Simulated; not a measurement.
Run report: C2H9InN (charge +2), single-point calculation

System: C2H9InN, charge +2, multiplicity 2.
Method: UKS wPBEh/def2-mTZVP.

Some settings of this run were made unusual or wrong on purpose. The geometry was changed on purpose from one at this level: PBE0-D4/def2-SVPD. Figures and captions count atoms from 1; the log counts them from 0 in places.

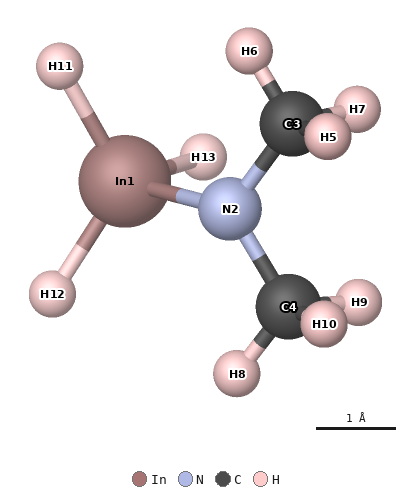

The structure (ball-and-stick view, seen at a tilt; atoms are numbered from 1 in the order of the input). Sticks mark near contacts. Bond lengths as drawn: C–H 1.05 to 1.13 Å, C–N 1.42 to 1.45 Å, H–In 1.71 to 1.81 Å and In–N 2.17 Å.

### Outcome

```json
{"quantity": "outcome", "value": "converged"}
{"quantity": "total energy", "value": "−8854.8301 eV"}
{"quantity": "⟨S²⟩", "value": "1.513"}
{"quantity": "SCF solution under orbital rotations", "value": "stable"}
{"quantity": "largest force (length of the vector)", "value": "2.953 eV/Å"}
{"quantity": "hardware", "value": "4 threads of Arm Neoverse V1, 95 GiB of memory available, shared host"}
{"quantity": "wall time", "value": "6 s (CPU time 21 s)"}
{"quantity": "peak memory", "value": "0.4 GiB"}
```

### Diagnosis

The input was spoiled on purpose: charge. The run converged all the same; its numbers are those of the faulty input and shouldn't be used. ⟨S²⟩ is 1.51 against 0.75 for a pure state: the solution is spin-contaminated.

### Input file
```yaml
crystal:
  periodic: [false, false, false]
  atoms:
    - {symbol: In, position_ang: [-0.021600, 0.040719, -1.900666]}
    - {symbol: N, position_ang: [0.200760, 0.382777, 0.225722]}
    - {symbol: C, position_ang: [1.068721, -0.471849, 0.947487]}
    - {symbol: C, position_ang: [-1.033740, 0.645471, 0.941235]}
    - {symbol: H, position_ang: [1.346600, -0.082911, 1.955565]}
    - {symbol: H, position_ang: [1.941675, -0.714314, 0.365396]}
    - {symbol: H, position_ang: [0.577626, -1.477175, 1.064841]}
    - {symbol: H, position_ang: [-1.681624, 1.363357, 0.378952]}
    - {symbol: H, position_ang: [-1.612252, -0.287415, 1.170634]}
    - {symbol: H, position_ang: [-0.850335, 1.019654, 1.904318]}
    - {symbol: H, position_ang: [1.615247, -0.090461, -2.470551]}
    - {symbol: H, position_ang: [-0.979384, 1.333792, -2.483041]}
    - {symbol: H, position_ang: [-0.853154, -1.547722, -2.139697]}
basis:
  gaussian: {orbitals: def2-mTZVP}
total_charge: 2
magnetization: {spin_polarized: true, initial_magnetization: 1}
hamiltonian: {xc: {name: wPBEh}}
scf: {omitted_lower_state_checks: [starts]}
output: {forces: true}
```

Run as:
```bash
dft run in.yaml --threads 4 --pin off --events-out ev --progress --plain --max-ram 3916MiB
```

### Log
```
Functional definition: wPBEh
  name "wPBEh"
  cite "Heyd, Scuseria & Ernzerhof, J. Chem. Phys. 118, 8207 (2003) doi:10.1063/1.1564060"
  cite "Krukau, Vydrov, Izmaylov & Scuseria, J. Chem. Phys. 125, 224106 (2006) doi:10.1063/1.2404663"
  cite "Heyd & Scuseria, J. Chem. Phys. 120, 7274 (2004) doi:10.1063/1.1668634"
  cite "Ernzerhof & Perdew, J. Chem. Phys. 109, 3313 (1998) doi:10.1063/1.476928"
  cite "Perdew, Burke & Ernzerhof, Phys. Rev. Lett. 77, 3865 (1996) doi:10.1103/PhysRevLett.77.3865"
  parent pbe
  parameter a = 0.25
  parameter omega = 0.11/bohr
  exchange = wpbe_x - a*pbe_x_sr(omega) + a*exact_x_sr(omega)
  correlation = pbe_c
these checks for a lower state are left out or cut short: starts
1271 factors; integrals over basis functions are off by at most 9.7e-4 eV
147 factors; integrals over basis functions are off by at most 3.7e-7 eV
mean field evaluation 1: about -8803.9622 eV, gradient 9.3e1 eV
mean field evaluation 2: about -8246.3493 eV, gradient 2.3e2 eV
mean field evaluation 4: about -8839.7827 eV, gradient 3.4e1 eV
mean field evaluation 8: about -8854.6567 eV, gradient 4.9e0 eV
mean field evaluation 16: about -8854.8294 eV, gradient 1.7e-1 eV
mean field evaluation 32: about -8854.8301 eV, gradient 3.5e-5 eV
mean field -8854.83008408 eV, -325.4090035704 hartree, gradient 2.1e-5 eV, S^2 1.513297; 0 other end points of the search recorded, 0 dependent functions left out
the calculation of the forces begins
reference -8854.83013055 eV, -325.4090052781 hartree; 24, 23 occupied and 96, 97 virtual orbitals, 1271 factors
Total energy: -8854.83013055 eV, -325.4090052781 hartree
Atom 0 at    -0.021600     0.040719    -1.900666 Å, force    -0.638320     0.290780     0.880946 eV/Å
Atom 1 at     0.200760     0.382777     0.225722 Å, force    -1.921902    -2.041161     0.928529 eV/Å
Atom 2 at     1.068721    -0.471849     0.947487 Å, force     0.826997    -0.136092     0.338431 eV/Å
Atom 3 at    -1.033740     0.645471     0.941235 Å, force    -0.742694     0.609220    -2.187186 eV/Å
Atom 4 at     1.346600    -0.082911     1.955565 Å, force    -0.274120    -0.324224    -0.465116 eV/Å
Atom 5 at     1.941675    -0.714314     0.365396 Å, force     0.717199     0.165633    -0.058122 eV/Å
Atom 6 at     0.577626    -1.477175     1.064841 Å, force    -0.051403     0.586898     0.377153 eV/Å
Atom 7 at    -1.681624     1.363357     0.378952 Å, force     0.429231    -0.578568     0.537316 eV/Å
Atom 8 at    -1.612252    -0.287415     1.170634 Å, force     0.429929     0.196345    -0.382732 eV/Å
Atom 9 at    -0.850335     1.019654     1.904318 Å, force     0.453900     0.852688     1.677463 eV/Å
Atom 10 at     1.615247    -0.090461    -2.470551 Å, force     1.370584    -0.083644    -0.784358 eV/Å
Atom 11 at    -0.979384     1.333792    -2.483041 Å, force    -0.474631     0.943171    -0.794889 eV/Å
Atom 12 at    -0.853154    -1.547722    -2.139697 Å, force    -0.124770    -0.481045    -0.067434 eV/Å
Dipole moment:    -0.014380    -0.258431     0.461904 e Å
Checks for a lower state left out: starts
```
